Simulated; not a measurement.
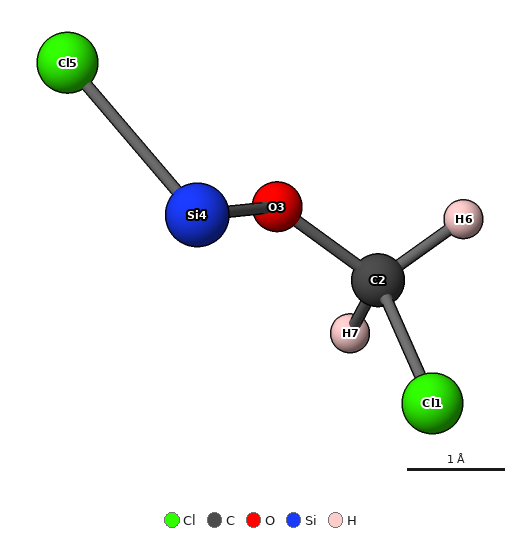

**Figure 1.** The input geometry (ball-and-stick view, seen at a tilt; atoms are numbered from 1 in the order of the input). Bond lengths as drawn: Cl–Si 2.12 Å, C–Cl 1.83 Å, C–H 1.11 Å, C–O 1.38 Å and O–Si 1.71 Å.

## Run report: CH2Cl2OSi, geometry relaxation

The run: geometry relaxation of CH2Cl2OSi. Method and program: RKS PBE0-D4/def2-TZVP.

The geometry: PBE-D4/def2-SVP start. Figures and captions count atoms from 1; the log counts them from 0 in places.

Input file
```yaml
crystal:
  periodic: [false, false, false]
  atoms:
    - {symbol: Cl, position_ang: [-0.420375, -1.963593, 0.820832]}
    - {symbol: C, position_ang: [0.659611, -0.509009, 0.538719]}
    - {symbol: O, position_ang: [0.080943, 0.477287, -0.227291]}
    - {symbol: Si, position_ang: [-1.474510, 0.525305, -0.937316]}
    - {symbol: Cl, position_ang: [-1.262085, 2.430860, -1.831559]}
    - {symbol: H, position_ang: [0.908929, -0.123441, 1.548067]}
    - {symbol: H, position_ang: [1.568788, -0.905409, 0.042848]}
basis:
  gaussian: {orbitals: def2-TZVP}
hamiltonian: {xc: pbe0, dispersion: d4}
relax: {f_tol: 0.005, max_steps: 150}
```

Launch command:
```bash
dft run in.yaml --threads 2 --pin off --events-out ev --progress --plain --max-ram 4352MiB
```

Log
```
Functional definition: PBE0
  name "PBE0"
  cite "Adamo & Barone, J. Chem. Phys. 110, 6158 (1999) doi:10.1063/1.478522"
  cite "Perdew, Burke & Ernzerhof, Phys. Rev. Lett. 77, 3865 (1996) doi:10.1103/PhysRevLett.77.3865"
  parent pbe
  parameter a = 0.25
  parameter kappa = 0.804
  parameter beta = 0.06672455060314922
  exchange = (1 - a)*pbe_x(kappa = kappa, mu = beta*pi^2/3) + a*exact_x
  correlation = pbe_c(beta = beta)
1223 factors; their error is unknown
mean field evaluation 1: about -36023.6893 eV, gradient 4.9e1 eV
mean field evaluation 2: about -36003.8803 eV, gradient 1.1e2 eV
mean field evaluation 4: about -36028.0635 eV, gradient 5.4e0 eV
mean field evaluation 8: about -36028.2330 eV, gradient 3.0e-1 eV
mean field evaluation 16: about -36028.2331 eV, gradient 2.9e-5 eV
mean field -36028.23309858 eV, -1324.0131455594 hartree, gradient 2.9e-5 eV, S^2 0.000000; 0 other end points of the search recorded, 0 dependent functions left out
the calculation of the forces begins
reference -36028.23312718 eV, -1324.0131466103 hartree; 32, 32 occupied and 153, 153 virtual orbitals, 1223 factors
relax step   1: F+E_penalty+E_count = -36028.40683086 eV  Δ(F+E_penalty+E_count) = +0.000e0 eV  max|allowed force component| = 1.049e0 eV/Å  Δτ_max = 0.0000 Å  (29 SCF iters, accepted)
these checks for a lower state are left out or cut short: starts, cluster_reference, orbital_swaps, neighbouring_geometries, increment
1223 factors; their error is unknown
mean field -36028.27515181 eV, -1324.0146909870 hartree, gradient 2.1e-5 eV, S^2 0.000000; 0 other end points of the search recorded, 0 dependent functions left out
the calculation of the forces begins
reference -36028.27518018 eV, -1324.0146920296 hartree; 32, 32 occupied and 153, 153 virtual orbitals, 1223 factors
relax step   2: F+E_penalty+E_count = -36028.45039179 eV  Δ(F+E_penalty+E_count) = -4.356e-2 eV  max|allowed force component| = 6.620e-1 eV/Å  Δτ_max = 0.0455 Å  (32 SCF iters, accepted)
these checks for a lower state are left out or cut short: starts, cluster_reference, orbital_swaps, neighbouring_geometries, increment
1223 factors; their error is unknown
mean field -36028.28880389 eV, -1324.0151926916 hartree, gradient 2.0e-5 eV, S^2 0.000000; 0 other end points of the search recorded, 0 dependent functions left out
the calculation of the forces begins
reference -36028.28883213 eV, -1324.0151937296 hartree; 32, 32 occupied and 153, 153 virtual orbitals, 1223 factors
relax step   3: F+E_penalty+E_count = -36028.46422970 eV  Δ(F+E_penalty+E_count) = -1.384e-2 eV  max|allowed force component| = 1.792e-1 eV/Å  Δτ_max = 0.0239 Å  (32 SCF iters, accepted)
these checks for a lower state are left out or cut short: starts, cluster_reference, orbital_swaps, neighbouring_geometries, increment
1223 factors; their error is unknown
mean field evaluation 32: about -36028.1796 eV, gradient 6.1e-1 eV
mean field -36028.29023119 eV, -1324.0152451439 hartree, gradient 2.0e-5 eV, S^2 0.000000; 0 other end points of the search recorded, 0 dependent functions left out
the calculation of the forces begins
reference -36028.29025941 eV, -1324.0152461812 hartree; 32, 32 occupied and 153, 153 virtual orbitals, 1223 factors
relax step   4: F+E_penalty+E_count = -36028.46565135 eV  Δ(F+E_penalty+E_count) = -1.422e-3 eV  max|allowed force component| = 1.008e-1 eV/Å  Δτ_max = 0.0078 Å  (33 SCF iters, accepted)
these checks for a lower state are left out or cut short: starts, cluster_reference, orbital_swaps, neighbouring_geometries, increment
1223 factors; their error is unknown
mean field -36028.29118917 eV, -1324.0152803490 hartree, gradient 2.0e-5 eV, S^2 0.000000; 0 other end points of the search recorded, 0 dependent functions left out
the calculation of the forces begins
reference -36028.29121740 eV, -1324.0152813864 hartree; 32, 32 occupied and 153, 153 virtual orbitals, 1223 factors
relax step   5: F+E_penalty+E_count = -36028.46637553 eV  Δ(F+E_penalty+E_count) = -7.242e-4 eV  max|allowed force component| = 3.962e-2 eV/Å  Δτ_max = 0.0162 Å  (32 SCF iters, accepted)
these checks for a lower state are left out or cut short: starts, cluster_reference, orbital_swaps, neighbouring_geometries, increment
1223 factors; their error is unknown
mean field -36028.29127956 eV, -1324.0152836708 hartree, gradient 2.0e-5 eV, S^2 0.000000; 0 other end points of the search recorded, 0 dependent functions left out
the calculation of the forces begins
reference -36028.29130779 eV, -1324.0152847082 hartree; 32, 32 occupied and 153, 153 virtual orbitals, 1223 factors
relax step   6: F+E_penalty+E_count = -36028.46643843 eV  Δ(F+E_penalty+E_count) = -6.290e-5 eV  max|allowed force component| = 1.136e-2 eV/Å  Δτ_max = 0.0020 Å  (33 SCF iters, accepted)
these checks for a lower state are left out or cut short: starts, cluster_reference, orbital_swaps, neighbouring_geometries, increment
1223 factors; their error is unknown
mean field -36028.29128835 eV, -1324.0152839939 hartree, gradient 2.0e-5 eV, S^2 0.000000; 0 other end points of the search recorded, 0 dependent functions left out
the calculation of the forces begins
reference -36028.29131658 eV, -1324.0152850313 hartree; 32, 32 occupied and 153, 153 virtual orbitals, 1223 factors
relax step   7: F+E_penalty+E_count = -36028.46644655 eV  Δ(F+E_penalty+E_count) = -8.116e-6 eV  max|allowed force component| = 2.077e-3 eV/Å  Δτ_max = 0.0009 Å  (34 SCF iters, accepted)
1223 factors; their error is unknown
mean field evaluation 64: about -36028.2913 eV, gradient 2.7e-3 eV
```

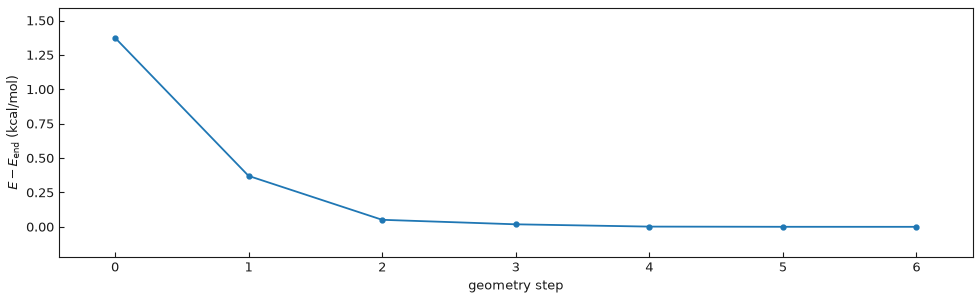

**Figure 2.** Progress of the relaxation, step by step (the first geometry is step 0 here and step 1 in the log).

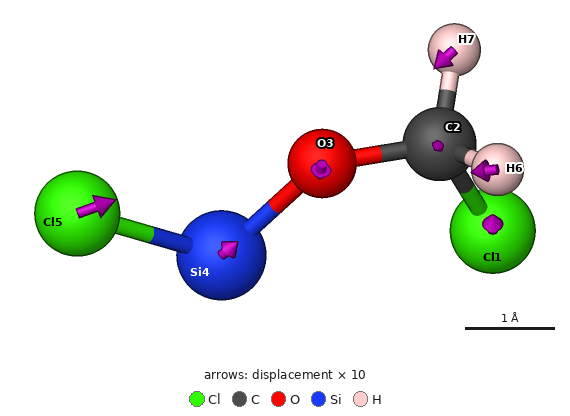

**Figure 3.** The starting structure with the displacements as pink arrows, magnified 10 times (ball-and-stick view, seen at a tilt). The two geometries are laid on each other by the best rigid fit. The atom that moves furthest after the best rigid fit is Cl5 (0.047 Å). By element the largest moves are Cl 0.047 Å, H 0.033 Å, O 0.028 Å, Si 0.028 Å, C 0.011 Å. Among the contacts that change: O3–Si4 1.711 → 1.660 Å, Cl1–C2 1.834 → 1.799 Å, Si4–Cl5 2.116 → 2.089 Å, C2–H6 1.109 → 1.089 Å. Over 6 geometry steps the energy falls by 1.37 kcal/mol. The largest force component goes from 1 to 0.0021 eV/Å. (Atoms are counted from 1 in the order of the input.)

```
mean field -36028.29128835 eV, -1324.0152839939 hartree, gradient 2.0e-5 eV, S^2 0.000000; 1 other end points of the search recorded, 0 dependent functions left out
the calculation of the forces begins
reference -36028.29131658 eV, -1324.0152850313 hartree; 32, 32 occupied and 153, 153 virtual orbitals, 1223 factors
Total energy: -36028.46647478 eV, -1324.0217219764 hartree
Atom 0 at    -0.396667    -1.946301     0.821731 Å, force     0.000338     0.000097     0.000084 eV/Å
Atom 1 at     0.649045    -0.510839     0.534922 Å, force    -0.002077     0.000869    -0.001266 eV/Å
Atom 2 at     0.057238     0.462704    -0.230492 Å, force     0.001474    -0.000985     0.000961 eV/Å
Atom 3 at    -1.449678     0.524264    -0.924546 Å, force    -0.000360    -0.000260     0.000051 eV/Å
Atom 4 at    -1.231925     2.405270    -1.805664 Å, force     0.000145     0.000086     0.000023 eV/Å
Atom 5 at     0.891094    -0.116157     1.521033 Å, force     0.000187     0.000114     0.000201 eV/Å
Atom 6 at     1.542195    -0.886942     0.037317 Å, force     0.000292     0.000079    -0.000054 eV/Å
Dipole moment:     0.280856    -0.140181     0.196000 e Å
```

Trajectory as extended XYZ (Å, eV, eV/Å), 7 frames, from step=1 to step=7
```
7
Properties=species:S:1:pos:R:3:forces:R:3 step=1 energy=-36028.40683
Cl   -0.4204   -1.9636    0.8208    0.3135   0.4662  -0.1047
C     0.6596   -0.5090    0.5387    0.2572  -0.1006   0.1641
O     0.0809    0.4773   -0.2273   -0.8324  -0.2342  -0.2451
Si   -1.4745    0.5253   -0.9373    1.0494   0.3109   0.3014
Cl   -1.2621    2.4309   -1.8316   -0.0197  -0.4167   0.2072
H     0.9089   -0.1234    1.5481   -0.2116  -0.2173  -0.5554
H     1.5688   -0.9054    0.0428   -0.5564   0.1917   0.2323
7
Properties=species:S:1:pos:R:3:forces:R:3 step=2 energy=-36028.45039
Cl   -0.4206   -1.9382    0.8075    0.1635   0.1938  -0.0291
C     0.6593   -0.4996    0.5337   -0.0341  -0.1939   0.0860
O     0.0804    0.4802   -0.2291   -0.5655  -0.0713  -0.2124
Si   -1.4614    0.5121   -0.9246    0.6620   0.1294   0.2247
Cl   -1.2437    2.3977   -1.8063   -0.0441  -0.0930   0.0287
H     0.8960   -0.1219    1.5338   -0.0340  -0.0499  -0.1788
H     1.5513   -0.8983    0.0393   -0.1478   0.0851   0.0809
7
Properties=species:S:1:pos:R:3:forces:R:3 step=3 energy=-36028.46423
Cl   -0.4112   -1.9375    0.8112    0.0370   0.0643  -0.0173
C     0.6528   -0.5036    0.5328   -0.0287  -0.1749   0.0785
O     0.0769    0.4763   -0.2288   -0.1792   0.0533  -0.1068
Si   -1.4397    0.5202   -0.9191    0.0703  -0.0438   0.0539
Cl   -1.2484    2.3950   -1.8070    0.0190   0.0615  -0.0236
H     0.8902   -0.1239    1.5241    0.0251   0.0383   0.0436
H     1.5407   -0.8945    0.0410    0.0566   0.0012  -0.0283
7
Properties=species:S:1:pos:R:3:forces:R:3 step=4 energy=-36028.46565
Cl   -0.4075   -1.9385    0.8134    0.0169   0.0286  -0.0075
C     0.6509   -0.5059    0.5332    0.0193  -0.1008   0.0609
O     0.0700    0.4728   -0.2300   -0.0460   0.0110  -0.0262
Si   -1.4413    0.5190   -0.9191   -0.0164   0.0129  -0.0137
Cl   -1.2429    2.3981   -1.8062    0.0053   0.0139  -0.0050
H     0.8906   -0.1212    1.5235    0.0087   0.0192  -0.0002
H     1.5415   -0.8923    0.0395    0.0123   0.0151  -0.0084
7
Properties=species:S:1:pos:R:3:forces:R:3 step=5 energy=-36028.46638
Cl   -0.3976   -1.9457    0.8213    0.0102   0.0080   0.0003
C     0.6496   -0.5096    0.5345   -0.0245  -0.0396   0.0092
O     0.0575    0.4626   -0.2304   -0.0092   0.0226  -0.0157
Si   -1.4498    0.5243   -0.9252    0.0068  -0.0236   0.0154
Cl   -1.2321    2.4042   -1.8047    0.0027   0.0223  -0.0105
H     0.8915   -0.1166    1.5209    0.0015   0.0117   0.0134
H     1.5422   -0.8872    0.0380    0.0125  -0.0015  -0.0121
7
Properties=species:S:1:pos:R:3:forces:R:3 step=6 energy=-36028.46644
Cl   -0.3961   -1.9467    0.8223   -0.0052  -0.0014  -0.0016
C     0.6486   -0.5111    0.5348    0.0114   0.0083   0.0009
O     0.0573    0.4628   -0.2306   -0.0113  -0.0041  -0.0030
Si   -1.4498    0.5241   -0.9247    0.0049   0.0018   0.0013
Cl   -1.2313    2.4053   -1.8052   -0.0016   0.0003  -0.0009
H     0.8908   -0.1158    1.5207    0.0009  -0.0025   0.0017
H     1.5418   -0.8866    0.0371    0.0009  -0.0024   0.0016
7
Properties=species:S:1:pos:R:3:forces:R:3 step=7 energy=-36028.46645
Cl   -0.3967   -1.9463    0.8217    0.0003   0.0001   0.0001
C     0.6490   -0.5108    0.5349   -0.0021   0.0009  -0.0013
O     0.0572    0.4627   -0.2305    0.0015  -0.0010   0.0010
Si   -1.4497    0.5243   -0.9245   -0.0004  -0.0003   0.0001
Cl   -1.2319    2.4053   -1.8057    0.0001   0.0001   0.0000
H     0.8911   -0.1162    1.5210    0.0002   0.0001   0.0002
H     1.5422   -0.8869    0.0373    0.0003   0.0001  -0.0001
```

Summary

```json
{"quantity": "outcome", "value": "converged"}
{"quantity": "total energy", "value": "−36028.4665 eV"}
{"quantity": "mean-field energy", "value": "−36028.2913 eV"}
{"quantity": "dispersion energy", "value": "−0.1752 eV"}
{"quantity": "SCF solution under orbital rotations", "value": "stable"}
{"quantity": "largest force (length of the vector) at the end", "value": "0.003 eV/Å"}
{"quantity": "dipole moment", "value": "1.78 D"}
{"quantity": "hardware", "value": "2 threads of Arm Neoverse V1, 23 GiB of memory available, shared host"}
{"quantity": "wall time", "value": "44 s (CPU time 85 s)"}
{"quantity": "peak memory", "value": "0.48 GiB"}
```
